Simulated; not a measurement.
**Ni3Pb2S2: a trial structure relaxed**

Aim: relax Ni3Pb2S2 from this start, structure reported for this formula (R-3m, No. 166), and see where it ends.

Method: DFT PBE, scalar-relativistic, plane waves, PAW.

## 1. The system as given

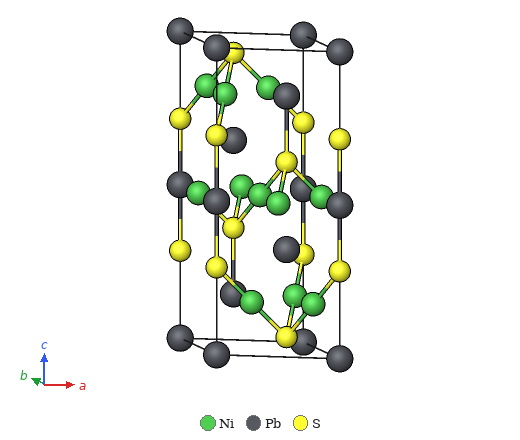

The starting structure, seen slightly off an axis (nickel green, lead dark grey, sulfur yellow). Atoms on the faces are drawn again on the opposite ones. The cell drawn here is the conventional one.

As a file:

```
Ni Pb S
1.0
     2.78800    1.60965    4.55278
    -2.78800    1.60965    4.55278
     0.00000   -3.21930    4.55278
Ni Pb S
3 2 2
Direct
  0.50000 0.00000 0.00000
  0.00000 0.00000 0.50000
  0.00000 0.50000 0.00000
  0.00000 0.00000 0.00000
  0.50000 0.50000 0.50000
  0.71500 0.71500 0.71500
  0.28500 0.28500 0.28500
```

## 2. Probe: one point at the start

Contents of input.yaml:

```yaml
crystal:
  lattice:
    - [2.7879985082, 1.6096516892, 4.5527843552]
    - [-2.7879985082, 1.6096516892, 4.5527843552]
    - [0.0, -3.2193033785, 4.5527843552]
  atoms:
    - { symbol: Ni, position: [0.5, 0.0, 0.0], spin: 2.0 }
    - { symbol: Ni, position: [0.0, 0.0, 0.5], spin: 2.0 }
    - { symbol: Ni, position: [0.0, 0.5, 0.0], spin: 2.0 }
    - { symbol: Pb, position: [0.0, 0.0, 0.0] }
    - { symbol: Pb, position: [0.5, 0.5, 0.5] }
    - { symbol: S, position: [0.715, 0.715, 0.715] }
    - { symbol: S, position: [0.285, 0.285, 0.285] }
basis:
  ecutwfc: 420
kpoints:
  mp_grid: { grid: [4, 4, 4] }
hamiltonian:
  xc: pbe
scf:
  occupations: { method: gaussian, width: 0.1 }
  lower_state_search: "off"
output:
  forces: true
  stress: true
  eigenvalues: true
  populations: true
magnetization:
  spin_polarized: true
```

Launch:

```sh
$ dft run input.yaml --threads 1 --pin off --max-ram 2560MiB --backend cpu --events-out ev --progress --plain --runs-dir out
```

Standard output (excerpt; [...] marks lines left out):

```text
Warning: RAYON_NUM_THREADS=1 ignored (pool sized by the plan → 1); use --threads N
[...]
Pseudopotentials: kind: paw
Pseudopotential: Ni, paw, valence charge 18, recommended cutoff 420 eV (normal), Ni.paw
Pseudopotential: Pb, paw, valence charge 14, recommended cutoff 420 eV (normal), Pb.paw
Pseudopotential: S, paw, valence charge 6, recommended cutoff 420 eV (normal), S.paw
Functional definition: PBE
[...]
Crystal: 7 atoms, lattice volume = 122.589 Å³
Basis set: ecut = 420 eV, 2421 PW (Γ), exchange–correlation on 80×80×80 points (8 copies of the dense FFT grid, shifted against one another)
Bands: 60, of which v1, the nominal top of the filled ones, is band 47 counted from 1 (46 counted from 0)
Symmetry: 12 space group operations
Space group: R-3m (ITA 166), of the structure as read, at distance tolerance 5.0e-5 Å
[...]
WARN: the starting moments were not kept: the SCF closed with an absolute magnetisation of 1.6e-5 μB, where they sum to 6 μB in size (3 sites). That is at most 0.1 of that sum. Measured as dr2_m measures the in/out step, that magnetisation stands 1.7e-10 eV from none, at or under the [...]
  atom   2  Ni    -0.00000000     0.00000000    -0.00000000
  atom   3  Ni    -0.00000000     0.00000000    -0.00000000
  atom   4  Pb     0.00000000     0.00000000     0.00000000
  atom   5  Pb     0.00000000     0.00000000    -0.00000000
  atom   6  S     -0.00000000    -0.00000000     1.84264621
  atom   7  S     -0.00000000     0.00000000    -1.84264621
[...]
--- Stress (GPa, compression-positive) ---
       -0.298994      -0.000000      -0.000000
       -0.000000      -0.298994       0.000000
       -0.000000       0.000000      -1.090662
  P = ⅓ Tr σ = -0.5629 GPa (-5.629 kbar)
--- Band table (eV; the first three rows and the last of 26) ---
[...]
--- Löwdin populations: 7 sites ---
  site symbol       q [e]    m [muB]
     0     Ni     17.5127     0.0000
     1     Ni     17.5127     0.0000
     2     Ni     17.5127     0.0000
     3     Pb     14.0233     0.0000
     4     Pb     14.0799    -0.0000
     5      S      6.3602     0.0000
     6      S      6.3602     0.0000
  spilling = 0.006790 (of n_electrons = 94.000000)
```

It took 51 s on 1 thread of AMD EPYC, shared host; peak memory 0.54 GiB.

By site:

```tsv
atom	Löwdin electrons
Ni1	17.51
Ni2	17.51
Ni3	17.51
Pb4	14.02
Pb5	14.08
S6	6.36
S7	6.36
```

The Löwdin counts miss 0.64 of the 94 electrons, which the atomic orbitals do not span, so they are no charges.

The probe gives pressure -0.6 GPa, largest force 1.84 eV/Å, gap on this mesh none (metal). Stress or forces are large, so a loose relaxation on a coarse mesh comes first.

(Continued in part 2 of 4.)
